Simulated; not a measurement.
# ZrPbO3 (001): surface energy and levels

This session takes ZrPbO3 and sets out to cut the (001) surface, relax it and get its surface energy and levels.

Method: DFT PBEsol, scalar-relativistic, plane waves, PAW.

2 further runs of the same task are left out: 2 set aside as unsound or not needed. Runs told in other sessions of the task aren't counted.

## 1. The structure to begin with

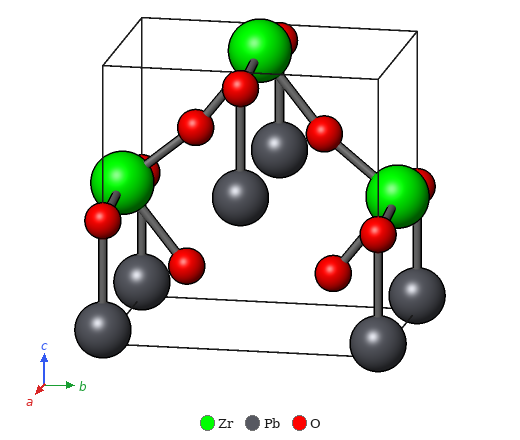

Start, viewed slightly off an axis; zirconium green, lead dark grey, oxygen red. Atoms on the faces are drawn again on the opposite ones. The cell drawn here is the conventional one.

Coordinates:

```xyz
5
Lattice="4.1160 0.0000 0.0000 0.0000 2.9305 2.9974 0.0000 -2.9305 2.9974" Properties=species:S:1:pos:R:3 pbc="T T T"
Zr    2.0580    0.0000    2.9511
Pb    0.0000    0.0000    0.2984
O     2.0580   -1.5605    4.2229
O     2.0580    1.5605    4.2229
O     0.0000    0.0000    2.6504
```

This cell was relaxed beforehand with the same method: volume 14.46 Å³/atom, gap on the mesh 2.59 eV.

## 2. The bulk's band edges

Contents of input.yaml:

```yaml
crystal:
  lattice:
    - [4.1159824255, 0.0, 0.0]
    - [0.0, 2.9304712985, 2.9974380016]
    - [0.0, -2.9304712985, 2.9974380016]
  atoms:
    - { symbol: Zr, position: [0.5, 0.4922640317, 0.4922640317] }
    - { symbol: Pb, position: [0.0, 0.0497832944, 0.0497832944] }
    - { symbol: O, position: [0.5, 0.4381660572, 0.9706773111] }
    - { symbol: O, position: [0.5, 0.9706773111, 0.4381660572] }
    - { symbol: O, position: [0.0, 0.4421093057, 0.4421093057] }
basis:
  ecutwfc: 420
kpoints:
  mp_grid: { grid: [6, 6, 6] }
  band_path: { path: [VBM, CBM], npoints: 2 }
hamiltonian:
  xc: pbesol
scf:
  occupations: { method: gaussian, width: 0.02 }
output:
  forces: true
  stress: true
  eigenvalues: true
```

On the command line:

```bash
$ dft run input.yaml --threads 4 --pin off --max-ram 9216MiB --backend cpu --events-out ev --progress --plain --runs-dir out
```

Standard output, shortened:

```text
[...]
SCF converged after 6 iterations
Free energy (F): -17571.038440 eV
[...]
E sigma→0 (E₀):  -17571.038440 eV
Fermi energy:    10.816242 eV
[...]
--- Forces (eV/Å), atoms counted from 1 ---
  atom   1  Zr     0.00000000     0.00000000     0.00263684
  atom   2  Pb     0.00000000     0.00000000     0.00011609
  atom   3  O      0.00000000    -0.00005120    -0.00102419
  atom   4  O      0.00000000     0.00005120    -0.00102419
  atom   5  O      0.00000000     0.00000000    -0.00062942
[...]
--- Stress (GPa, compression-positive) ---
       -0.016358       0.000000       0.000000
        0.000000       0.013232       0.000000
        0.000000       0.000000       0.005286
  P = ⅓ Tr σ = 0.0007 GPa (0.007 kbar)
--- Band table (eV; the first three rows and the last of 52) ---
  k-point 0: bands = ["-37.7316", "-15.9759", "-15.9656", "-15.9320", "-7.7976", "-7.2227", "-6.8345", "-5.8922", "-5.8669", "-5.8336", "-5.7577", "-5.5635", "3.4286", "6.4789", "6.6095", "6.7751", "7.9418", "8.1670", "8.1843", "8.1981", "8.2857", "8.8038", "12.9389", "13.4677", [...]
[...]
```

Run time: 8.6 s. Hardware: 4 threads of Arm Neoverse V1, shared host; peak memory 0.4 GiB.

It gives the reference energy and the valence top over the mean potential, needed to line up the bands later. Its energy with the smearing taken to zero: -3514.2077 eV/atom.

## 3. The (001) slab

Planes are indexed in the bulk's conventional cell (Amm2 (No. 38)), a = 4.116 Å, b = 5.861 Å, c = 5.995 Å, α = 90.00°, β = 90.00°, γ = 90.00°.

The slab is a (001) slab, 10.6 Å thick as cut, with 15 Å of vacuum; its outer planes are O (top) and O (bottom).

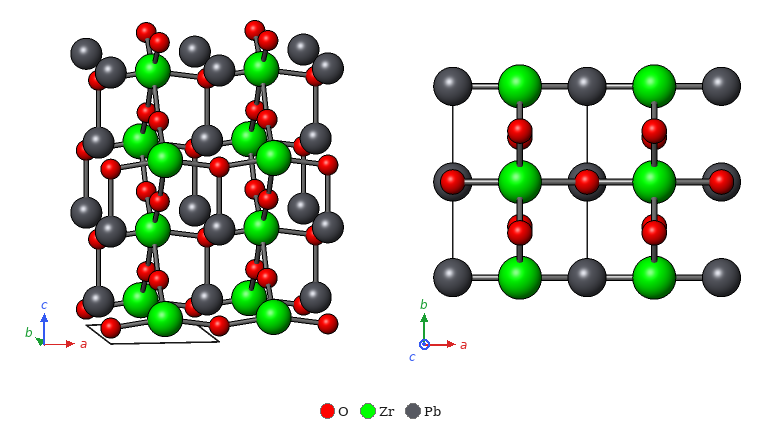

The slab as cut, seen from the side (left, normal up) and from above (right); oxygen red, zirconium green, lead dark grey. 2×1 surface cells are drawn, with atoms on the cell's edges repeated; the outline under the slab is one cell, and the vacuum is left out.

[end of part 1 of 3]
